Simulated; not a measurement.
# MgF2 (P4_2/mnm): Cs_Mg, q = +1

Wanted: the geometry of Cs_Mg at charge +1 in MgF2 (P4_2/mnm), and the states that it brings. We take a cell of 72 host atoms with 1 Mg taken out and 1 Cs put in.

Program: an electronic-structure code. Level of theory: plane-wave PAW DFT, PBEsol; relaxation and single points of a defect supercell at fixed charge in a uniform background. Results are calculated unless marked as measured.

## 1. Starting point

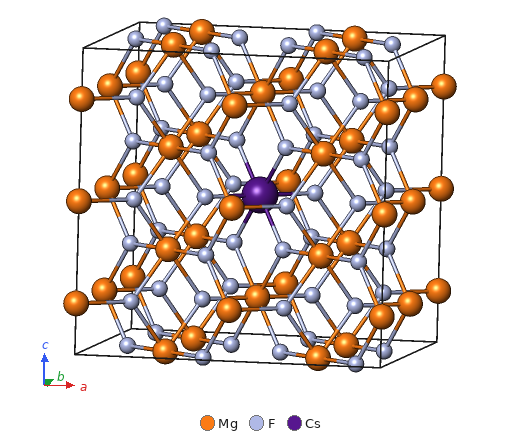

Start, viewed slightly off an axis; magnesium orange, fluorine light blue, caesium purple. Some periodic images of atoms are drawn too.

The cell holds 72 atoms: 23 Mg, 48 F and 1 Cs. Cell: a = 9.279 Å, b = 9.279 Å, c = 9.191 Å, α = 90.0°, β = 90.0°, γ = 90.0°. It derives from MgF2 (space group P4_2/mnm). Nearest the centre at fractional (0.500, 0.500, 0.667): Cs68 at 0.00 Å, F15 at 1.99 Å, F71 at 1.99 Å, F48 at 2.00 Å, F28 at 2.00 Å, F54 at 2.00 Å, F34 at 2.00 Å, Mg62 at 3.06 Å. The cell carries charge +1.

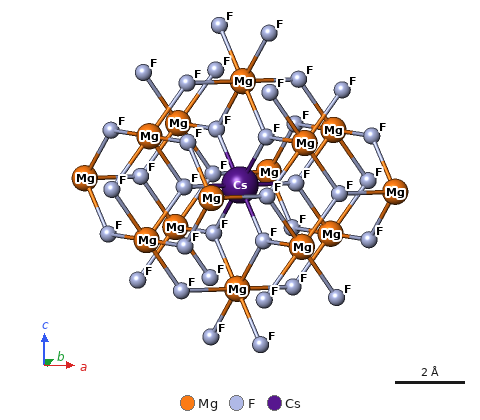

The atoms within 5 Å of the centre.

Coordinates:

```xyz
72
Lattice="9.2787 0.0000 0.0000 0.0000 9.2787 0.0000 0.0000 0.0000 9.1909" Properties=species:S:1:pos:R:3 pbc="T T T"
Mg    2.3197    2.3197    1.5318
Mg    0.0000    0.0000    0.0000
F     3.2315    3.2315    0.0000
F     3.7276    0.9118    1.5318
F     1.4079    1.4079    0.0000
F     0.9118    3.7276    1.5318
Mg    2.3197    2.3197    4.5955
Mg    0.0000    0.0000    3.0636
F     3.2315    3.2315    3.0636
F     3.7276    0.9118    4.5955
F     1.4079    1.4079    3.0636
F     0.9118    3.7276    4.5955
Mg    2.3197    2.3197    7.6591
Mg    0.0000    0.0000    6.1273
F     3.2315    3.2315    6.1273
F     3.7276    0.9118    7.6591
F     1.4079    1.4079    6.1273
F     0.9118    3.7276    7.6591
Mg    2.3197    6.9591    1.5318
Mg    0.0000    4.6394    0.0000
F     3.2315    7.8709    0.0000
F     3.7276    5.5512    1.5318
F     1.4079    6.0472    0.0000
F     0.9118    8.3669    1.5318
Mg    2.3197    6.9591    4.5955
Mg    0.0000    4.6394    3.0636
F     3.2315    7.8709    3.0636
F     3.7276    5.5512    4.5955
F     1.4079    6.0472    3.0636
F     0.9118    8.3669    4.5955
Mg    2.3197    6.9591    7.6591
Mg    0.0000    4.6394    6.1273
F     3.2315    7.8709    6.1273
F     3.7276    5.5512    7.6591
F     1.4079    6.0472    6.1273
F     0.9118    8.3669    7.6591
Mg    6.9591    2.3197    1.5318
Mg    4.6394    0.0000    0.0000
F     7.8709    3.2315    0.0000
F     8.3669    0.9118    1.5318
F     6.0472    1.4079    0.0000
F     5.5512    3.7276    1.5318
Mg    6.9591    2.3197    4.5955
Mg    4.6394    0.0000    3.0636
F     7.8709    3.2315    3.0636
F     8.3669    0.9118    4.5955
F     6.0472    1.4079    3.0636
F     5.5512    3.7276    4.5955
Mg    6.9591    2.3197    7.6591
Mg    4.6394    0.0000    6.1273
F     7.8709    3.2315    6.1273
F     8.3669    0.9118    7.6591
F     6.0472    1.4079    6.1273
F     5.5512    3.7276    7.6591
Mg    6.9591    6.9591    1.5318
Mg    4.6394    4.6394    0.0000
F     7.8709    7.8709    0.0000
F     8.3669    5.5512    1.5318
F     6.0472    6.0472    0.0000
F     5.5512    8.3669    1.5318
Mg    6.9591    6.9591    4.5955
Mg    4.6394    4.6394    3.0636
F     7.8709    7.8709    3.0636
F     8.3669    5.5512    4.5955
F     6.0472    6.0472    3.0636
F     5.5512    8.3669    4.5955
Mg    6.9591    6.9591    7.6591
Cs    4.6394    4.6394    6.1273
F     7.8709    7.8709    6.1273
F     8.3669    5.5512    7.6591
F     6.0472    6.0472    6.1273
F     5.5512    8.3669    7.6591
```

Known beforehand: the electronic dielectric constant, (2.03, 2.03, 2.06), and the static one, (5.73, 5.73, 4.84), from a response run on this crystal (DFPT, PBEsol) at that run's own cell.

The cell's shortest repeat is 9.2 Å.

The run is spin-polarised, with the moment locked to 2 μB.

## 2. Relaxation, PBEsol

Random displacements of about 0.05 Å break the site symmetry at the start, so that the relaxation can reach a distorted minimum if there is one. Forces are taken at one point at (¼, ¼, ¼). The cell holds 1 electron fewer than the neutral one, with a uniform background that keeps it neutral on the whole. The moment is locked at 2 μB to get this spin state; other moments, where tried, are runs of their own.

qp1_M2.relax/input.yaml reads:

```yaml
crystal:
  lattice:
    - [4.63936861, 0.0, 0.0]
    - [0.0, 4.63936861, 0.0]
    - [0.0, 0.0, 3.06364118]
  atoms:
    - { symbol: Mg, position: [0.5, 0.5, 0.5] }
    - { symbol: Mg, position: [0.0, 0.0, 0.0] }
    - { symbol: F, position: [0.69653738, 0.69653738, 0.0] }
    - { symbol: F, position: [0.80346262, 0.19653738, 0.5] }
    - { symbol: F, position: [0.30346262, 0.30346262, 0.0] }
    - { symbol: F, position: [0.19653738, 0.80346262, 0.5] }
  supercell: [2, 2, 3]
  defects: [{ substitution: { at: 67, symbol: Cs } }]
total_charge: 1
basis:
  ecutwfc: 420
  xc_grid: 2
hamiltonian:
  xc: pbesol
  pseudopotentials: { kind: paw, paw: { folder: soft_1 }, xc_functional: pbe }
kpoints:
  mp_grid: { grid: [1, 1, 1], shift: [0.25, 0.25, 0.25] }
magnetization:
  spin_polarized: true
  initial_magnetization: 2
  spin_locking: { lock_magnetization: hard }
scf:
  occupations: { method: fixed }
  max_iter: 60
output:
  forces: true
  charged_corrections: { epsilon: [2.03, 2.03, 2.06], static_epsilon: [5.73, 5.73, 4.84] }
relax:
  f_tol: 0.02
  max_steps: 80
  random_displacement: { amplitude: 0.05, seed: 4220 }
checkpoint:
  write: "../qp1_M2.relax.run"
  compress: false
  write_wavefunctions: true
  write_every: 100000
```

Launch:

```
dft run input.yaml --threads 4 --pin off --max-ram 15073MiB --backend cpu --events-out ev --progress --plain --runs-dir out
```

Numbers of over 12 decimals in the logs are rounded to 6 here.

The log of the run:

```text
[... repeated set-up lines and file paths are left out, and long positions are rounded to six places ...]
Engine: dft, aarch64-unknown-linux-gnu
Pseudopotentials: kind: paw
Pseudopotential: Mg, paw, valence charge 10, recommended cutoff 420 eV (normal), soft_1/Mg.paw
Pseudopotential: F, paw, valence charge 7, recommended cutoff 420 eV (normal), soft_1/F.paw
Pseudopotential: Cs, paw, valence charge 9, recommended cutoff 420 eV (normal), soft_1/Cs.paw
Functional definition: PBEsol
  exchange = pbesol_x
  correlation = pbesol_c
Crystal: 72 atoms, lattice volume = 791.292 Å³
Basis set: ecut = 420 eV, 15483 PW (Γ), exchange–correlation on 128×128×128 points (8 copies of the dense FFT grid, shifted against one another)
Bands: 360, of which v1, the nominal top of the filled ones, is band 287 counted from 1 (286 counted from 0)
Symmetry: 1 space group operations
k-points: 1
Non-local potential: Mg, projectors of the file, l = 0: 3, l = 1: 2, l = 2: 1
Non-local potential: F, projectors of the file, l = 0: 2, l = 1: 2, l = 2: 1
Non-local potential: Cs, projectors of the file, l = 0: 3, l = 1: 2, l = 2: 2, l = 3: 2
PAW form: soft (Blöchl's): semilocal exchange-correlation on the pseudo side does not see the compensation charge
PAW frozen core: Mg, regenerated for the run's functional, and the local potential with it (the file was generated under x = pbe(κ = 0.804, μ = 0.219515), c = pbe(β = 0.066725))
PAW frozen core: F, regenerated for the run's functional, and the local potential with it (the file was generated under x = pbe(κ = 0.804, μ = 0.219515), c = pbe(β = 0.066725))
PAW frozen core: Cs, regenerated for the run's functional, and the local potential with it (the file was generated under x = pbe(κ = 0.804, μ = 0.219515), c = pbe(β = 0.066725))
PAW one-centre angular grid: Mg, 110 points (default); XC on 64 Gauss nodes
PAW one-centre angular grid: F, 110 points (default); XC on 64 Gauss nodes
PAW one-centre angular grid: Cs, 194 points (default); XC on 64 Gauss nodes
Initial density: superposition of atomic densities (chi_scale 0.1, normalization cell, long waves kept (reshape's long-wave potential 0.09 eV rms))
Starting moments: Σ|m| = 2 μB on 72 of 72 sites
Initial wavefunctions: pseudopotential atomic-orbital guess
Functional: x = pbesol(κ = 0.804, μ = 0.123457), c = pbesol(β = 0.046)
SCF iter   1: F=—  HF=-88117.962765 eV  |F-HF|=—  |Δ(HF+E_count)|=         —  Δρ=6.02e-2 (↑5.68e-2 ↓6.02e-2)  dr2=7.13e1  dr2_m=7.65e-1  M=2.000 μB ∫|m|=2.147 μB  β_m=0.30  ethr=3.10e-3  ⟨swp⟩=5.0  Hψ=2134  notcnv=0  defer=136
preconditioner: auto → Resta (q_TF=auto, 2.586 Å⁻¹)  ε∞=3.0  [insulator: Δε(μ)=0.509 eV  Ē_g=18.245 eV  n_scr=250 (ndim 8)  ℏωp=26.1 eV  f_vac=0.002  ε∞_Penn≈3.0]
spin=Collinear: Resta preconditioning applied to the charge; magnetization (m = ρ↑ − ρ↓) channel mixes plain (no charge-response kernel on spin).
SCF iter   2: F=—  HF=-88101.741721 eV  |F-HF|=—  |Δ(HF+E_count)|=    1.62e1  Δρ=3.65e-2 (↑3.39e-2 ↓3.65e-2)  dr2=2.92e1  dr2_m=4.07e-1  M=2.000 μB ∫|m|=2.129 μB  β_m=0.51  ethr=3.10e-3  ⟨swp⟩=2.0  Hψ=1302  notcnv=0  defer=140
SCF iter   3: F=—  HF=-88093.712646 eV  |F-HF|=—  |Δ(HF+E_count)|=    8.03e0  Δρ=1.00e-2 (↑9.47e-3 ↓1.00e-2)  dr2=3.36e0  dr2_m=3.65e-2  M=2.000 μB ∫|m|=2.086 μB  β_m=0.62  ethr=3.10e-3  ⟨swp⟩=2.5  Hψ=1241  notcnv=0  defer=140
SCF iter   4: F=—  HF=-88092.989482 eV  |F-HF|=—  |Δ(HF+E_count)|=   7.23e-1  Δρ=3.40e-3 (↑2.56e-3 ↓3.40e-3)  dr2=2.58e-1  dr2_m=5.23e-3  M=2.000 μB ∫|m|=2.092 μB  β_m=0.69  ethr=5.85e-4  ⟨swp⟩=2.5  Hψ=1112  notcnv=0  defer=140
SCF iter   5: F=—  HF=-88093.000806 eV  |F-HF|=—  |Δ(HF+E_count)|=   1.13e-2  Δρ=3.25e-3 (↑1.66e-3 ↓3.25e-3)  dr2=1.22e-1  dr2_m=7.43e-3  M=2.000 μB ∫|m|=2.083 μB  β_m=0.59  ethr=4.50e-5  ⟨swp⟩=3.0  Hψ=1146  notcnv=0  defer=142
SCF iter   6: F=—  HF=-88092.986720 eV  |F-HF|=—  |Δ(HF+E_count)|=   1.41e-2  Δρ=7.38e-4 (↑5.91e-4 ↓7.38e-4)  dr2=9.32e-3  dr2_m=2.87e-4  M=2.000 μB ∫|m|=2.085 μB  β_m=0.73  ethr=2.13e-5  ⟨swp⟩=3.0  Hψ=981  notcnv=0  defer=142
SCF iter   7: F=—  HF=-88092.996878 eV  |F-HF|=—  |Δ(HF+E_count)|=   1.02e-2  Δρ=4.37e-4 (↑2.96e-4 ↓4.37e-4)  dr2=2.66e-3  dr2_m=7.84e-5  M=2.000 μB ∫|m|=2.084 μB  β_m=0.61  ethr=1.62e-6  ⟨swp⟩=2.0  Hψ=1046  notcnv=0  defer=142
SCF iter   8: F=—  HF=-88092.996850 eV  |F-HF|=—  |Δ(HF+E_count)|=   2.77e-5  Δρ=7.11e-5 (↑6.89e-5 ↓7.11e-5)  dr2=1.03e-4  dr2_m=1.17e-6  M=2.000 μB ∫|m|=2.084 μB  β_m=0.78  ethr=4.64e-7  ⟨swp⟩=2.0  Hψ=978  notcnv=0  defer=142
SCF iter   9: F=—  HF=-88092.997044 eV  |F-HF|=—  |Δ(HF+E_count)|=   1.94e-4  Δρ=4.30e-5 (↑3.48e-5 ↓4.30e-5)  dr2=2.83e-5  dr2_m=4.97e-7  M=2.000 μB ∫|m|=2.084 μB  β_m=0.70  ethr=1.79e-8  ⟨swp⟩=2.0  Hψ=1116  notcnv=0  defer=142
SCF iter  10: F=-88092.997048 eV  HF=-88092.997050 eV  |F-HF|=1.24e-6  |Δ(HF+E_count)|=   5.50e-6  Δρ=2.18e-5 (↑1.89e-5 ↓2.18e-5)  dr2=7.87e-6  dr2_m=8.72e-8  M=2.000 μB ∫|m|=2.084 μB  ethr=1.74e-9  ⟨swp⟩=4.0  Hψ=2159  notcnv=0
SCF 1 converged in 10 iterations: F = -88092.997048 eV  dr2 = 7.87e-6
  greatest PAW one-centre occupation: 1.000 electrons in one spin orbital (limit 2), on the Mg atom at site 66 (counted from 0), in its partial waves of l = 0
relax step   1: F+E_penalty+E_count = -88092.99704836 eV  Δ(F+E_penalty+E_count) = +0.000e0 eV  max|allowed force component| = 6.164e0 eV/Å  Δτ_max = 0.0000 Å  (10 SCF iters, dr2 threshold 1.00e-5 eV, accepted)
[... the SCF cycles and remarks between the steps are left out from here to the last step ...]
relax step   2: F+E_penalty+E_count = -88097.48848679 eV  Δ(F+E_penalty+E_count) = -4.491e0 eV  max|allowed force component| = 2.176e0 eV/Å  Δτ_max = 0.1981 Å  (7 SCF iters, dr2 threshold 1.00e-4 eV, accepted)
relax step   3: F+E_penalty+E_count = -88098.98613034 eV  Δ(F+E_penalty+E_count) = -1.498e0 eV  max|allowed force component| = 5.056e-1 eV/Å  Δτ_max = 0.1697 Å  (8 SCF iters, dr2 threshold 1.00e-4 eV, accepted)
relax step   4: F+E_penalty+E_count = -88099.09480405 eV  Δ(F+E_penalty+E_count) = -1.087e-1 eV  max|allowed force component| = 2.171e-1 eV/Å  Δτ_max = 0.0862 Å  (8 SCF iters, dr2 threshold 1.60e-5 eV, accepted)
relax step   5: F+E_penalty+E_count = -88099.12505459 eV  Δ(F+E_penalty+E_count) = -3.025e-2 eV  max|allowed force component| = 3.160e-2 eV/Å  Δτ_max = 0.0177 Å  (7 SCF iters, dr2 threshold 2.95e-6 eV, accepted)
relax step   6: F+E_penalty+E_count = -88099.12541578 eV  Δ(F+E_penalty+E_count) = -3.612e-4 eV  max|allowed force component| = 8.419e-3 eV/Å  Δτ_max = 0.0026 Å  (6 SCF iters, accepted)
relax step   7: F+E_penalty+E_count = -88099.12546172 eV  Δ(F+E_penalty+E_count) = -4.594e-5 eV  max|allowed force component| = 3.886e-3 eV/Å  Δτ_max = 0.0012 Å  (7 SCF iters, accepted)
relax step   8: F+E_penalty+E_count = -88099.12548949 eV  Δ(F+E_penalty+E_count) = -2.777e-5 eV  max|allowed force component| = 4.182e-3 eV/Å  Δτ_max = 0.0023 Å  (7 SCF iters, accepted)
relax step   9: F+E_penalty+E_count = -88099.12552211 eV  Δ(F+E_penalty+E_count) = -3.262e-5 eV  max|allowed force component| = 8.138e-3 eV/Å  Δτ_max = 0.0045 Å  (7 SCF iters, accepted)
relax step  10: F+E_penalty+E_count = -88099.12561727 eV  Δ(F+E_penalty+E_count) = -9.515e-5 eV  max|allowed force component| = 9.471e-3 eV/Å  Δτ_max = 0.0130 Å  (9 SCF iters, accepted)
relax step  11: F+E_penalty+E_count = -88099.12584228 eV  Δ(F+E_penalty+E_count) = -2.250e-4 eV  max|allowed force component| = 4.501e-2 eV/Å  Δτ_max = 0.0994 Å  (10 SCF iters, accepted)
relax step  12: F+E_penalty+E_count = -88099.12640664 eV  Δ(F+E_penalty+E_count) = -5.644e-4 eV  max|allowed force component| = 2.691e-2 eV/Å  Δτ_max = 0.0323 Å  (7 SCF iters, dr2 threshold 2.03e-6 eV, accepted)
relax step  13: F+E_penalty+E_count = -88099.12959066 eV  Δ(F+E_penalty+E_count) = -3.184e-3 eV  max|allowed force component| = 8.367e-2 eV/Å  Δτ_max = 0.1131 Å  (10 SCF iters, accepted)
relax step  14: F+E_penalty+E_count = -88099.13250155 eV  Δ(F+E_penalty+E_count) = -2.911e-3 eV  max|allowed force component| = 1.222e-2 eV/Å  Δτ_max = 0.0365 Å  (8 SCF iters, dr2 threshold 2.50e-6 eV, accepted)
iter 1 solved again at ethr=5.18e-11 eV; its pass at ethr=3.10e-3 eV (dr2=2.97e-7 eV) is discarded
SCF iter   1: F=—  HF=-88099.132501 eV  |F-HF|=—  |Δ(HF+E_count)|=         —  Δρ=3.86e-6 (↑2.85e-6 ↓3.86e-6)  dr2=2.97e-7  dr2_m=1.64e-8  M=2.000 μB ∫|m|=2.120 μB  β_m=0.30  ethr=5.18e-11  ⟨swp⟩=1.0  Hψ=1748  notcnv=0  defer=136
SCF iter   2: F=—  HF=-88099.132502 eV  |F-HF|=—  |Δ(HF+E_count)|=   4.88e-8  Δρ=2.21e-6 (↑2.12e-6 ↓2.21e-6)  dr2=1.38e-7  dr2_m=4.30e-9  M=2.000 μB ∫|m|=2.120 μB  β_m=0.48  ethr=5.17e-11  ⟨swp⟩=2.0  Hψ=925  notcnv=0  defer=136
iter 3 did not close the SCF: its close was put off for a magnetic moment that had not settled (scf_convergence_deferred on its scf_iter line)
SCF iter   3: F=-88099.132502 eV  HF=-88099.132502 eV  |F-HF|=3.20e-9  |Δ(HF+E_count)|=   7.91e-8  Δρ=1.99e-6 (↑1.15e-6 ↓1.99e-6)  dr2=7.24e-8  dr2_m=3.92e-9  M=2.000 μB ∫|m|=2.120 μB  β_m=0.52  ethr=1.74e-11  ⟨swp⟩=3.0  Hψ=1692  notcnv=0
iter 4 did not close the SCF: its close was put off for a magnetic moment that had not settled (scf_convergence_deferred on its scf_iter line)
SCF iter   4: F=-88099.132502 eV  HF=-88099.132502 eV  |F-HF|=2.93e-8  |Δ(HF+E_count)|=   3.55e-8  Δρ=2.06e-6 (↑4.46e-7 ↓2.06e-6)  dr2=3.89e-8  dr2_m=5.92e-9  M=2.000 μB ∫|m|=2.120 μB  β_m=0.41  ethr=1.26e-11  ⟨swp⟩=2.0  Hψ=1710  notcnv=0
SCF iter   5: F=-88099.132502 eV  HF=-88099.132502 eV  |F-HF|=6.69e-10  |Δ(HF+E_count)|=   1.63e-9  Δρ=5.27e-7 (↑2.91e-7 ↓5.27e-7)  dr2=3.29e-9  dr2_m=3.66e-10  M=2.000 μB ∫|m|=2.120 μB  ethr=6.77e-12  ⟨swp⟩=1.5  Hψ=1700  notcnv=0
SCF 15 converged in 5 iterations: F = -88099.132502 eV  dr2 = 3.29e-9
relax step  15: F+E_penalty+E_count = -88099.13250166 eV  Δ(F+E_penalty+E_count) = -1.079e-7 eV  max|allowed force component| = 1.223e-2 eV/Å  Δτ_max = 0.0000 Å  (5 SCF iters, accepted)
NSCF: frozen V_eff on 1 k-points
the band table was solved once a step of the walk had ended and its energy, with any forces and stress, was formed, with the checks that follow a solve (3002 applications of the Hamiltonian). They found nothing against the state; [...]
SCF converged after 5 iterations
Magnetization: 2.0000 μB (288.0000 up, 286.0000 down)
Absolute magnetization: 2.1152 μB (∫|ρ↑−ρ↓|, with the PAW one-centre terms)
Spin contamination: 0.0019 ħ² per cell (⟨S²⟩ above its minimum at these occupations)
Per-site moments (μB) at R_I (Å): [(-1.1937153685634054e-5, 0.818266), (1.1339760580715121e-5, 0.808573), (0.000408276, 0.823124), [... 69 left out ...]
Free energy (F): -88099.132502 eV
Harris-Foulkes:  -88099.132502 eV  (|F-HF|=6.69e-10)
Internal energy: -88099.132502 eV  (E = F + TS)
E sigma→0 (E₀):  -88099.132502 eV
Fermi energy:    2.672273 (↑ 2.604218, ↓ 2.672273) eV
--- Per-component energies (eV) ---
  E_band       = -9411.183718
  E_kinetic    = 11322.731233
  E_local      = -65370.744297  (includes V_loc(G=0)·N_el)
  E_nonlocal   = 8717.200729
  E_hartree    = 23025.796668
  E_xc         = -4455.180244
  E_vxc        = -5662.173625  (∫ρ·V_xc dr)
  E_paw        = -21157.516441  (= ΣΔE_a)
  E_vpaw       = -4469.820221  (= ΣTr[D̂ρ^β])
  E_aug_tail   = 0.028657  (compensation charges beyond the density's cutoff)
  E_ewald      = -40184.984051
  E_core_change = 3.535245  (= ΣΔE_core)
  E_smearing   = -0.000000  (= −TS)
  E_closure    = -0.000000  (closes the sum)
  E_deformation_potential = 13.313516  (in the stress; not in F)
  Σ components = -88099.132502   (vs F -88099.132502, Δ=0.00e0)
--- Forces (eV/Å), atoms counted from 1 ---
  atom   1  Mg     0.00613821     0.00327398     0.00458019
  atom   2  Mg     0.00057595    -0.00491886    -0.00555251
  [... 12 atoms left out ...]
  atom  15  F      0.00968156     0.00796482     0.00464537
  [... 12 atoms left out ...]
  atom  28  F     -0.00137703     0.00217501     0.00215784
  [... 4 atoms left out ...]
  atom  33  F      0.00023306     0.00252590    -0.00028991
  atom  34  F     -0.00199673     0.00154014    -0.00348175
  [... 13 atoms left out ...]
  atom  48  F      0.00050423    -0.00055704     0.00413564
  [... 5 atoms left out ...]
  atom  54  F      0.00238932    -0.00523575    -0.00406946
  [... 1 atom left out ...]
  atom  56  Mg     0.00041180    -0.00250635     0.01223274
  [... 5 atoms left out ...]
  atom  62  Mg     0.00274982    -0.00362295    -0.00916116
  [... 5 atoms left out ...]
  atom  68  Cs    -0.00394523     0.00156498    -0.00041096
  [... 2 atoms left out ...]
  atom  71  F     -0.00748509    -0.00637675    -0.00542597
  [... 1 atom left out ...]
  max |Σ_I F_I| component: 1.74e-5 eV/Å
--- Charged-cell corrections in eV (Makov–Payne, q = +1.000 e, ε = [5.730, 5.730, 4.840]) ---
  F (periodic)     = -88099.132502  (uncorrected; the corrections below are reported, never added to it)
  E_corr1          = +0.406973  (monopole, q²α_M/2ε̄L, of the cell on which ε is isotropic)
  F Makov-Payne    = -88098.725529  (F + E_corr1; no measured alignment; for a localised charge, not one spread in a band: unchecked)
  no potential alignment in this run, which stands beside a crystal: run the host's input off dft write-host-input, and read the two finished runs by dft place-levels (neither reads a slab, a wire or a sheet, whose cell leaves a vacuum)
--- Band table (eV) ---
  k-point 0 ↑: bands = ["-67.9685", "-67.9675", "-67.9551", "-67.9521", [... 352 left out ...] "18.1357", "18.1475", "18.2070", "18.2459"]
  k-point 0 ↓: bands = ["-67.9689", "-67.9678", "-67.9551", "-67.9521", [... 352 left out ...] "18.1505", "18.1743", "18.2381", "18.2695"]
--- Relaxed structure (15 steps of the walk, 15 accepted, 0 SCFs on fresh bases) ---
  F+E_penalty+E_count = -88099.13250166 eV   max|allowed force component| = 1.223e-2 eV/Å
  atoms:
    - { symbol: Mg, position: [0.251979, 0.251593, 0.166676] }
    - { symbol: Mg, position: [-0.000842, 0.001129, 0.003589] }
    [... 12 atoms left out ...]
    - { symbol: F, position: [0.333834, 0.321639, 0.666611] }
    [... 12 atoms left out ...]
    - { symbol: F, position: [0.385859, 0.614398, 0.447751] }
    [... 4 atoms left out ...]
    - { symbol: F, position: [0.352415, 0.839122, 0.666724] }
    - { symbol: F, position: [0.386250, 0.614746, 0.885712] }
    [... 13 atoms left out ...]
    - { symbol: F, position: [0.607411, 0.392865, 0.467984] }
    [... 5 atoms left out ...]
    - { symbol: F, position: [0.607773, 0.393270, 0.865444] }
    [... 1 atom left out ...]
    - { symbol: Mg, position: [0.503770, 0.496697, 0.013351] }
    [... 5 atoms left out ...]
    - { symbol: Mg, position: [0.503644, 0.496641, 0.320090] }
    [... 5 atoms left out ...]
    - { symbol: Cs, position: [0.480067, 0.519939, 0.666718] }
    [... 2 atoms left out ...]
    - { symbol: F, position: [0.678371, 0.666259, 0.666880] }
    [... 1 atom left out ...]
```

Wall time 5.9 min (4 threads of Arm Neoverse V2, shared host); peak memory 3.2 GiB; 23 min of CPU time.

[end of part 1 of 2]

[Logs are printed without paths, hosts, clocks, repeated set-up lines and the standing remarks that a program may print on its own settings, such as how far it seeks lower states.]

[Hosts, paths, dates, database ids (printed as entryN), source tags and the programs' standing remarks are cut or masked in the printed files.]

[A defect's name tells the site on which it was built; relaxed atoms can leave that site.]

[For some hosts the program warned that the k-mesh of the response run may be too coarse for force constants and the static dielectric constant; such warnings are not shown here.]
